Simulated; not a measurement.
## The vacancy V_C in K2PtC2 (P-3m1) at charge 0

Aim: the structure, spin and electronic states of V_C in K2PtC2 (P-3m1) with charge 0. The model is a cell of 40 host atoms with 1 C taken out.

Main program and level: unnamed code; plane-wave PAW DFT, PBEsol; relaxation and single points of a defect supercell.

### Step 1. Starting point

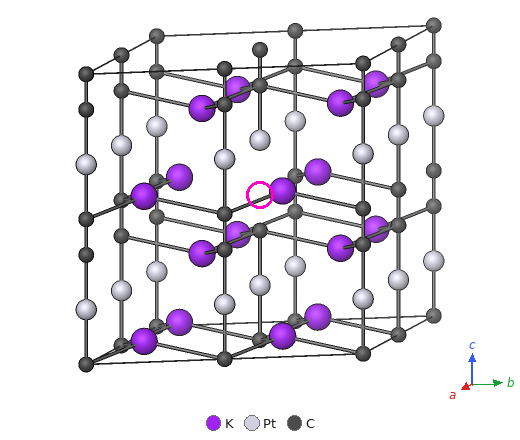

Start, viewed slightly off an axis; potassium purple, platinum light grey, carbon dark grey. A ring marks the centre wherever it is empty. Some periodic images of atoms are drawn too.

The cell holds 39 atoms: 16 K, 8 Pt and 15 C. Its edges and angles: a = 10.197 Å, b = 10.197 Å, c = 10.382 Å, α = 90.0°, β = 90.0°, γ = 120.0°. It derives from K2PtC2 (space group P-3m1). Nearest the centre at fractional (0.500, 0.500, 0.561): C34 at 1.27 Å, Pt38 at 1.96 Å, K17 at 2.99 Å, K37 at 2.99 Å, K7 at 2.99 Å, Pt33 at 3.23 Å, K21 at 3.45 Å, K31 at 3.45 Å.

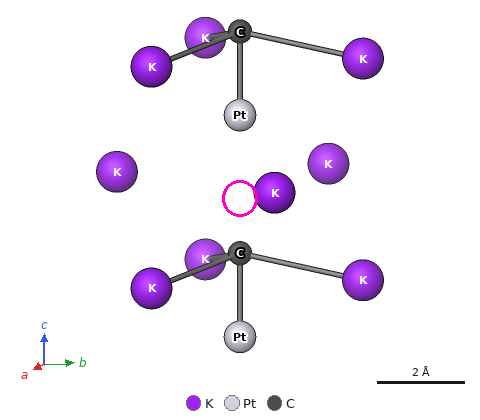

The atoms within 5 Å of the centre. A ring marks the centre wherever it is empty. Bonds to atoms that aren't drawn are left out.

Structure file:

```xyz
39
Lattice="10.1973 0.0000 0.0000 -5.0986 8.8311 0.0000 0.0000 0.0000 10.3824" Properties=species:S:1:pos:R:3 pbc="T T T"
K     0.0000    2.9437    4.0207
K     2.5493    1.4718    1.1705
Pt    0.0000    0.0000    2.5956
C     0.0000    0.0000    4.5545
C     0.0000    0.0000    0.6367
K     0.0000    2.9437    9.2119
K     2.5493    1.4718    6.3617
Pt    0.0000    0.0000    7.7868
C     0.0000    0.0000    9.7457
C     0.0000    0.0000    5.8279
K    -2.5493    7.3592    4.0207
K     0.0000    5.8874    1.1705
Pt   -2.5493    4.4155    2.5956
C    -2.5493    4.4155    4.5545
C    -2.5493    4.4155    0.6367
K    -2.5493    7.3592    9.2119
K     0.0000    5.8874    6.3617
Pt   -2.5493    4.4155    7.7868
C    -2.5493    4.4155    9.7457
C    -2.5493    4.4155    5.8279
K     5.0986    2.9437    4.0207
K     7.6479    1.4718    1.1705
Pt    5.0986    0.0000    2.5956
C     5.0986    0.0000    4.5545
C     5.0986    0.0000    0.6367
K     5.0986    2.9437    9.2119
K     7.6479    1.4718    6.3617
Pt    5.0986    0.0000    7.7868
C     5.0986    0.0000    9.7457
C     5.0986    0.0000    5.8279
K     2.5493    7.3592    4.0207
K     5.0986    5.8874    1.1705
Pt    2.5493    4.4155    2.5956
C     2.5493    4.4155    4.5545
C     2.5493    4.4155    0.6367
K     2.5493    7.3592    9.2119
K     5.0986    5.8874    6.3617
Pt    2.5493    4.4155    7.7868
C     2.5493    4.4155    9.7457
```

Screening for the image-charge correction: ε∞ = (3.44, 3.44, 16.86), ε0 = (5.98, 5.98, 26.06), computed on the host (DFPT, PBEsol).

The cell's shortest repeat is 10.2 Å.

### Step 2. Geometry, PBEsol

Each atom starts 0.03 Å or so off its site in a random direction: a symmetric start keeps its symmetry, and would miss off-centre moves and Jahn–Teller distortions. Forces are taken at one point at (¼, ¼, ¼).

q0.relax/input.yaml

```yaml
crystal:
  lattice:
    - [5.09862918, 3.0e-08, 0.0]
    - [-2.54931461, 4.41554238, 0.0]
    - [0.0, 0.0, 5.19119565]
  atoms:
    - { symbol: K, position: [0.33333333, 0.66666667, 0.77452173] }
    - { symbol: K, position: [0.66666667, 0.33333333, 0.22547827] }
    - { symbol: Pt, position: [0.0, 0.0, 0.5] }
    - { symbol: C, position: [0.0, 0.0, 0.87734371] }
    - { symbol: C, position: [0.0, 0.0, 0.12265629] }
  supercell: [2, 2, 2]
  defects: [{ vacancy: 39 }]
basis:
  ecutwfc: 420
  xc_grid: 2
hamiltonian:
  xc: pbesol
kpoints:
  mp_grid: { grid: [1, 1, 1], shift: [0.25, 0.25, 0.25] }
scf:
  occupations: { method: fixed }
  max_iter: 60
output:
  forces: true
  charged_corrections: { epsilon: [3.44, 3.44, 16.86], static_epsilon: [5.98, 5.98, 26.06] }
relax:
  f_tol: 0.02
  max_steps: 80
  random_displacement: { amplitude: 0.03, seed: 3961 }
checkpoint:
  write: "../q0.relax.run"
  compress: false
  write_wavefunctions: true
  write_every: 100000
```

On the command line:

```console
dft run input.yaml --threads 4 --pin off --max-ram 6594MiB --backend cpu --events-out ev --progress --plain --runs-dir out
```

Numbers of over 12 decimals in the logs are rounded to 6 here.

The log of the run:

```text
[... repeated set-up lines and file paths are left out, and long positions are rounded to six places ...]
Engine: dft, aarch64-unknown-linux-gnu
Pseudopotentials: kind: paw
Pseudopotential: K, paw, valence charge 9, recommended cutoff 420 eV (normal), K.paw
Pseudopotential: Pt, paw, valence charge 18, recommended cutoff 420 eV (normal), Pt.paw
Pseudopotential: C, paw, valence charge 4, recommended cutoff 420 eV (normal), C.paw
Functional definition: PBEsol
  exchange = pbesol_x
  correlation = pbesol_c
Crystal: 39 atoms, lattice volume = 934.964 Å³
Basis set: ecut = 420 eV, 18287 PW (Γ), exchange–correlation on 144×144×144 points (8 copies of the dense FFT grid, shifted against one another)
Bands: 213, of which v1, the nominal top of the filled ones, is band 174 counted from 1 (173 counted from 0)
Symmetry: 1 space group operations
k-points: 1
Non-local potential: K, projectors of the file, l = 0: 3, l = 1: 2, l = 2: 2
Non-local potential: Pt, projectors of the file, l = 0: 3, l = 1: 2, l = 2: 2, l = 3: 1
Non-local potential: C, projectors of the file, l = 0: 2, l = 1: 2, l = 2: 1
PAW form: soft (Blöchl's): semilocal exchange-correlation on the pseudo side does not see the compensation charge
PAW frozen core: K, regenerated for the run's functional, and the local potential with it (the file was generated under x = pbe(κ = 0.804, μ = 0.219515), c = pbe(β = 0.066725))
PAW frozen core: Pt, regenerated for the run's functional, and the local potential with it (the file was generated under x = pbe(κ = 0.804, μ = 0.219515), c = pbe(β = 0.066725))
PAW frozen core: C, regenerated for the run's functional, and the local potential with it (the file was generated under x = pbe(κ = 0.804, μ = 0.219515), c = pbe(β = 0.066725))
PAW one-centre angular grid: K, 110 points (default); XC on 64 Gauss nodes
PAW one-centre angular grid: Pt, 590 points (default); XC on 64 Gauss nodes
PAW one-centre angular grid: C, 110 points (default); XC on 64 Gauss nodes
Initial density: superposition of atomic densities (neutral atoms: chi_scale 0, normalization atom), corrected by the library's trained network
Initial wavefunctions: pseudopotential atomic-orbital guess
Functional: x = pbesol(κ = 0.804, μ = 0.123457), c = pbesol(β = 0.046)
SCF iter   1: F=—  HF=-127023.941590 eV  |F-HF|=—  |Δ(HF+E_count)|=         —  Δρ=9.09e-3  dr2=8.30e-1  ethr=1.77e-3  ⟨swp⟩=5.0  Hψ=628  notcnv=0  defer=34
preconditioner: auto → Resta (q_TF=auto, 2.314 Å⁻¹)  ε∞=3.9  [insulator: Δε(μ)=0.024 eV  Ē_g=11.342 eV  n_scr=210 (ndim 8)  ℏωp=19.3 eV  f_vac=0.141  ε∞_Penn≈3.9]
SCF iter   2: F=—  HF=-127023.913260 eV  |F-HF|=—  |Δ(HF+E_count)|=   2.83e-2  Δρ=1.18e-2  dr2=8.22e-1  ethr=2.39e-4  ⟨swp⟩=2.0  Hψ=361  notcnv=0  defer=36
SCF iter   3: F=—  HF=-127023.811160 eV  |F-HF|=—  |Δ(HF+E_count)|=   1.02e-1  Δρ=2.38e-3  dr2=4.95e-2  ethr=2.36e-4  ⟨swp⟩=2.0  Hψ=181  notcnv=0  defer=35
SCF iter   4: F=—  HF=-127023.807573 eV  |F-HF|=—  |Δ(HF+E_count)|=   3.59e-3  Δρ=4.53e-3  dr2=1.29e-1  ethr=1.42e-5  ⟨swp⟩=2.0  Hψ=252  notcnv=0  defer=37
SCF iter   5: F=—  HF=-127023.822908 eV  |F-HF|=—  |Δ(HF+E_count)|=   1.53e-2  Δρ=7.93e-3  dr2=3.76e-1  ethr=1.42e-5  ⟨swp⟩=2.0  Hψ=251  notcnv=0  defer=37  recentre
SCF iter   6: F=—  HF=-127023.812681 eV  |F-HF|=—  |Δ(HF+E_count)|=   1.02e-2  Δρ=6.59e-3  dr2=2.64e-1  ethr=1.42e-5  ⟨swp⟩=2.0  Hψ=180  notcnv=0  defer=34
SCF iter   7: F=—  HF=-127023.806869 eV  |F-HF|=—  |Δ(HF+E_count)|=   5.81e-3  Δρ=2.53e-3  dr2=4.15e-2  ethr=1.42e-5  ⟨swp⟩=2.0  Hψ=181  notcnv=0  defer=34
SCF iter   8: F=—  HF=-127023.809485 eV  |F-HF|=—  |Δ(HF+E_count)|=   2.62e-3  Δρ=5.91e-3  dr2=2.15e-1  ethr=1.19e-5  ⟨swp⟩=2.0  Hψ=180  notcnv=0  defer=34  recentre
SCF iter   9: F=—  HF=-127023.807043 eV  |F-HF|=—  |Δ(HF+E_count)|=   2.44e-3  Δρ=3.03e-3  dr2=5.68e-2  ethr=1.19e-5  ⟨swp⟩=1.0  Hψ=179  notcnv=0  defer=34
SCF iter  10: F=—  HF=-127023.806357 eV  |F-HF|=—  |Δ(HF+E_count)|=   6.85e-4  Δρ=1.09e-3  dr2=7.46e-3  ethr=1.19e-5  ⟨swp⟩=1.0  Hψ=179  notcnv=0  defer=34
SCF iter  11: F=—  HF=-127023.806123 eV  |F-HF|=—  |Δ(HF+E_count)|=   2.34e-4  Δρ=3.11e-4  dr2=7.48e-4  ethr=2.14e-6  ⟨swp⟩=1.0  Hψ=213  notcnv=0  defer=34
SCF iter  12: F=—  HF=-127023.806138 eV  |F-HF|=—  |Δ(HF+E_count)|=   1.49e-5  Δρ=7.75e-4  dr2=3.75e-3  ethr=2.15e-7  ⟨swp⟩=2.0  Hψ=250  notcnv=0  defer=34  recentre
SCF iter  13: F=—  HF=-127023.806099 eV  |F-HF|=—  |Δ(HF+E_count)|=   3.90e-5  Δρ=1.77e-4  dr2=2.05e-4  ethr=2.15e-7  ⟨swp⟩=1.0  Hψ=232  notcnv=0  defer=34
SCF iter  14: F=—  HF=-127023.806096 eV  |F-HF|=—  |Δ(HF+E_count)|=   3.10e-6  Δρ=8.95e-5  dr2=5.00e-5  ethr=5.88e-8  ⟨swp⟩=1.0  Hψ=179  notcnv=0  defer=34
SCF iter  15: F=-127023.806096 eV  HF=-127023.806096 eV  |F-HF|=1.86e-7  |Δ(HF+E_count)|=   4.78e-7  Δρ=1.26e-5  dr2=1.05e-6  ethr=2.87e-9  ⟨swp⟩=3.0  Hψ=543  notcnv=0
SCF 1 converged in 15 iterations: F = -127023.806096 eV  dr2 = 1.05e-6
  greatest PAW one-centre occupation: 1.000 electrons in one spin orbital (limit 2), on the Pt atom at site 32 (counted from 0), in its partial waves of l = 0
relax step   1: F+E_penalty+E_count = -127023.80609554 eV  Δ(F+E_penalty+E_count) = +0.000e0 eV  max|allowed force component| = 5.395e0 eV/Å  Δτ_max = 0.0000 Å  (15 SCF iters, dr2 threshold 1.00e-5 eV, accepted)
[... the SCF cycles and remarks between the steps are left out from here to the last step ...]
relax step   2: F+E_penalty+E_count = -127024.26028429 eV  Δ(F+E_penalty+E_count) = -4.542e-1 eV  max|allowed force component| = 1.350e0 eV/Å  Δτ_max = 0.1169 Å  (14 SCF iters, dr2 threshold 1.00e-4 eV, accepted)
relax step   3: F+E_penalty+E_count = -127024.31601778 eV  Δ(F+E_penalty+E_count) = -5.573e-2 eV  max|allowed force component| = 2.411e-1 eV/Å  Δτ_max = 0.2000 Å  (15 SCF iters, dr2 threshold 1.00e-4 eV, accepted)
relax step   4: F+E_penalty+E_count = -127024.32312725 eV  Δ(F+E_penalty+E_count) = -7.109e-3 eV  max|allowed force component| = 7.916e-2 eV/Å  Δτ_max = 0.0504 Å  (18 SCF iters, dr2 threshold 3.63e-6 eV, accepted)
SCF iter   1: F=—  HF=-127024.329388 eV  |F-HF|=—  |Δ(HF+E_count)|=         —  Δρ=4.36e-3  dr2=1.21e-1  ethr=1.04e-4  ⟨swp⟩=5.0  Hψ=440  notcnv=0  defer=37
SCF iter   2: F=—  HF=-127024.391089 eV  |F-HF|=—  |Δ(HF+E_count)|=   6.17e-2  Δρ=1.05e-2  dr2=6.45e-1  ethr=3.49e-5  ⟨swp⟩=2.0  Hψ=304  notcnv=0  defer=37  recentre
SCF iter   3: F=—  HF=-127024.333478 eV  |F-HF|=—  |Δ(HF+E_count)|=   5.76e-2  Δρ=7.96e-3  dr2=3.84e-1  ethr=3.49e-5  ⟨swp⟩=2.0  Hψ=253  notcnv=0  defer=33
SCF iter   4: F=—  HF=-127024.326446 eV  |F-HF|=—  |Δ(HF+E_count)|=   7.03e-3  Δρ=3.60e-3  dr2=7.96e-2  ethr=3.49e-5  ⟨swp⟩=1.0  Hψ=181  notcnv=0  defer=32
[...]
SCF iter   9: F=—  HF=-127024.324912 eV  |F-HF|=—  |Δ(HF+E_count)|=   6.02e-5  Δρ=1.11e-3  dr2=7.59e-3  ethr=3.45e-7  ⟨swp⟩=2.0  Hψ=182  notcnv=0  defer=32  recentre
SCF iter  10: F=—  HF=-127024.324813 eV  |F-HF|=—  |Δ(HF+E_count)|=   9.93e-5  Δρ=5.75e-4  dr2=2.01e-3  ethr=3.45e-7  ⟨swp⟩=1.0  Hψ=181  notcnv=0  defer=32
SCF iter  11: F=—  HF=-127024.324811 eV  |F-HF|=—  |Δ(HF+E_count)|=   2.20e-6  Δρ=8.93e-5  dr2=5.15e-5  ethr=3.45e-7  ⟨swp⟩=1.0  Hψ=181  notcnv=0  defer=32
SCF iter  12: F=—  HF=-127024.324691 eV  |F-HF|=—  |Δ(HF+E_count)|=   1.20e-4  Δρ=1.49e-4  dr2=1.39e-4  ethr=1.48e-8  ⟨swp⟩=2.0  Hψ=219  notcnv=0  defer=32
SCF iter  13: F=—  HF=-127024.324690 eV  |F-HF|=—  |Δ(HF+E_count)|=   9.15e-7  Δρ=7.87e-5  dr2=3.87e-5  ethr=1.48e-8  ⟨swp⟩=1.0  Hψ=181  notcnv=0  defer=32
SCF iter  14: F=—  HF=-127024.324690 eV  |F-HF|=—  |Δ(HF+E_count)|=   2.74e-7  Δρ=2.79e-5  dr2=4.92e-6  ethr=1.11e-8  ⟨swp⟩=1.0  Hψ=181  notcnv=0  defer=32
SCF iter  15: F=—  HF=-127024.324690 eV  |F-HF|=—  |Δ(HF+E_count)|=   4.07e-8  Δρ=2.14e-5  dr2=2.83e-6  ethr=1.41e-9  ⟨swp⟩=2.0  Hψ=182  notcnv=0  defer=32
SCF iter  16: F=-127024.324690 eV  HF=-127024.324690 eV  |F-HF|=1.91e-8  |Δ(HF+E_count)|=   2.70e-8  Δρ=2.62e-6  dr2=4.18e-8  ethr=2.87e-11  ⟨swp⟩=3.0  Hψ=643  notcnv=0
SCF 5 converged in 16 iterations: F = -127024.324690 eV  dr2 = 4.18e-8
relax step   5: F+E_penalty+E_count = -127024.32468961 eV  Δ(F+E_penalty+E_count) = -1.562e-3 eV  max|allowed force component| = 1.167e-2 eV/Å  Δτ_max = 0.0168 Å  (16 SCF iters, accepted)
NSCF: frozen V_eff on 1 k-points
the band table was solved once a step of the walk had ended and its energy, with any forces and stress, was formed, with the checks that follow a solve (953 applications of the Hamiltonian). They found nothing against the state; [...]
SCF converged after 16 iterations
Free energy (F): -127024.324690 eV
Harris-Foulkes:  -127024.324690 eV  (|F-HF|=1.91e-8)
Internal energy: -127024.324690 eV  (E = F + TS)
E sigma→0 (E₀):  -127024.324690 eV
Fermi energy:    6.268104 eV
--- Per-component energies (eV) ---
  E_band       = -4908.832515
  E_kinetic    = 10474.562009
  E_local      = -36093.649607  (includes V_loc(G=0)·N_el)
  E_nonlocal   = 2255.382498
  E_hartree    = 13633.844186
  E_xc         = -4917.359985
  E_vxc        = -5904.852163  (∫ρ·V_xc dr)
  E_paw        = -88149.657231  (= ΣΔE_a)
  E_vpaw       = -2907.964868  (= ΣTr[D̂ρ^β])
  E_aug_tail   = 0.001648  (compensation charges beyond the density's cutoff)
  E_ewald      = -24231.786727
  E_core_change = 4.338520  (= ΣΔE_core)
  E_smearing   = -0.000000  (= −TS)
  E_closure    = -0.000000  (closes the sum)
  Σ components = -127024.324690   (vs F -127024.324690, Δ=0.00e0)
--- Forces (eV/Å), atoms counted from 1 ---
  atom   1  K      0.00325787     0.00112497     0.00070119
  atom   2  K     -0.00389803    -0.00565387     0.00177070
  atom   3  Pt    -0.00777426     0.00552495     0.00103015
  atom   4  C      0.00291592    -0.00300468    -0.00288079
  atom   5  C      0.00505392    -0.00232185     0.00587103
  atom   6  K      0.00176629     0.00364741     0.00032798
  atom   7  K     -0.00005191     0.00145329    -0.00145846
  atom   8  Pt    -0.00169742     0.00634080     0.00056148
  atom   9  C     -0.00049745    -0.00183391     0.00038261
  atom  10  C      0.00005119    -0.00411486    -0.00238302
  atom  11  K      0.00248873    -0.00032999    -0.00321673
  atom  12  K     -0.00522630     0.00072009    -0.00011627
  atom  13  Pt     0.00169368    -0.00029973    -0.00084667
  atom  14  C     -0.00143629     0.00216857     0.00275335
  atom  15  C     -0.00016447     0.00263204     0.00351281
  atom  16  K      0.00159742    -0.00086913     0.00149145
  atom  17  K      0.00024683    -0.00193441    -0.00083550
  atom  18  Pt    -0.00015241     0.00205458     0.00105929
  atom  19  C      0.00181423    -0.00105258     0.00086804
  atom  20  C     -0.00133771     0.00087447    -0.00765700
  atom  21  K     -0.00126023     0.00495812     0.00069318
  atom  22  K      0.00048221    -0.00368611     0.00212349
  atom  23  Pt     0.00063438     0.00708656    -0.00033628
  atom  24  C      0.00112122    -0.00419783     0.00149419
  atom  25  C     -0.00114981    -0.00575146     0.00338219
  atom  26  K     -0.00097790     0.00170088     0.00080673
  atom  27  K      0.00123632    -0.00497672    -0.00297374
  atom  28  Pt    -0.00634349     0.01166758    -0.00002153
  atom  29  C      0.00581563    -0.00690695     0.00014063
  atom  30  C      0.00200404    -0.00591544    -0.00502119
  atom  31  K      0.00103820     0.00123717    -0.00036841
  atom  32  K      0.00258580     0.00157549     0.00022615
  atom  33  Pt     0.00667532    -0.00484537     0.00669826
  atom  34  C     -0.00111967     0.00610526    -0.01127694
  atom  35  C     -0.00848711    -0.00407718     0.00506468
  atom  36  K     -0.00107124     0.00009456     0.00104956
  atom  37  K     -0.00119311    -0.00436611    -0.00024186
  atom  38  Pt     0.00157075    -0.00004587     0.00442547
  atom  39  C     -0.00020558     0.00520735    -0.00681149
  max |Σ_I F_I| component: 1.13e-5 eV/Å
--- Band table (eV) ---
  k-point 0: bands = ["-92.1266", "-91.6445", "-91.5342", "-91.5341", [... 205 left out ...] "11.1859", "11.2207", "11.2643", "11.2805"]
--- Relaxed structure (5 steps of the walk, 5 accepted, 0 SCFs on fresh bases) ---
  F+E_penalty+E_count = -127024.32468961 eV   max|allowed force component| = 1.167e-2 eV/Å
  atoms:
    - { symbol: K, position: [0.158984, 0.329697, 0.386398] }
    - { symbol: K, position: [0.334254, 0.167230, 0.114988] }
    - { symbol: Pt, position: [0.000635, -0.000296, 0.246137] }
    - { symbol: C, position: [0.000824, -0.000664, 0.434580] }
    - { symbol: C, position: [0.000299, -8.588394343464135e-5, 0.057553] }
    - { symbol: K, position: [0.162405, 0.331505, 0.888843] }
    - { symbol: K, position: [0.338803, 0.176196, 0.603334] }
    - { symbol: Pt, position: [0.000653, -0.000579, 0.745975] }
    - { symbol: C, position: [0.000421, -0.000219, 0.934497] }
    - { symbol: C, position: [0.000867, -0.000784, 0.557639] }
    - { symbol: K, position: [0.166949, 0.833651, 0.390843] }
    - { symbol: K, position: [0.333934, 0.667015, 0.114558] }
    - { symbol: Pt, position: [0.000736, 0.500228, 0.246931] }
    - { symbol: C, position: [0.001456, 0.501474, 0.435430] }
    - { symbol: C, position: [5.3758564719785795e-6, 0.499561, 0.058367] }
    - { symbol: K, position: [0.166840, 0.833606, 0.882970] }
    - { symbol: K, position: [0.338287, 0.662008, 0.602690] }
    - { symbol: Pt, position: [0.000399, 0.500706, 0.746789] }
    - { symbol: C, position: [-2.618522632324982e-5, 0.500060, 0.935310] }
    - { symbol: C, position: [0.001315, 0.501539, 0.558454] }
    - { symbol: K, position: [0.671063, 0.330521, 0.386742] }
    - { symbol: K, position: [0.833924, 0.166730, 0.111109] }
    - { symbol: Pt, position: [0.500400, 0.000799, 0.246941] }
    - { symbol: C, position: [0.499236, 0.000197, 0.435422] }
    - { symbol: C, position: [0.500987, 0.000934, 0.058365] }
    - { symbol: K, position: [0.668618, 0.332127, 0.889214] }
    - { symbol: K, position: [0.833950, 0.166990, 0.613611] }
    - { symbol: Pt, position: [0.499774, -0.000294, 0.746777] }
    - { symbol: C, position: [0.500479, 0.000511, 0.935308] }
    - { symbol: C, position: [0.499039, -0.000323, 0.558453] }
    - { symbol: K, position: [0.670246, 0.841195, 0.386590] }
    - { symbol: K, position: [0.833568, 0.666261, 0.115209] }
    - { symbol: Pt, position: [0.500282, 0.500631, 0.272149] }
    - { symbol: C, position: [0.499368, 0.500071, 0.454546] }
    - { symbol: C, position: [0.500261, 0.500534, 0.070141] }
    - { symbol: K, position: [0.668717, 0.837509, 0.888560] }
    - { symbol: K, position: [0.824104, 0.661546, 0.603249] }
    - { symbol: Pt, position: [0.499896, 0.500091, 0.759936] }
    - { symbol: C, position: [0.499953, 0.500614, 0.945272] }
```

Elapsed: 69 s, on 4 threads of Arm Neoverse V1, shared host; peak memory 1.4 GiB.

[end of part 1 of 2]

[Logs are printed without paths, hosts, clocks, repeated set-up lines and the standing remarks that a program may print on its own settings, such as how far it seeks lower states.]

[Hosts, paths, dates, database ids (printed as entryN), source tags and the programs' standing remarks are cut or masked in the printed files.]

[A defect's name tells the site on which it was built; relaxed atoms can leave that site.]

[For some hosts the program warned that the k-mesh of the response run may be too coarse for force constants and the static dielectric constant; such warnings are not shown here.]
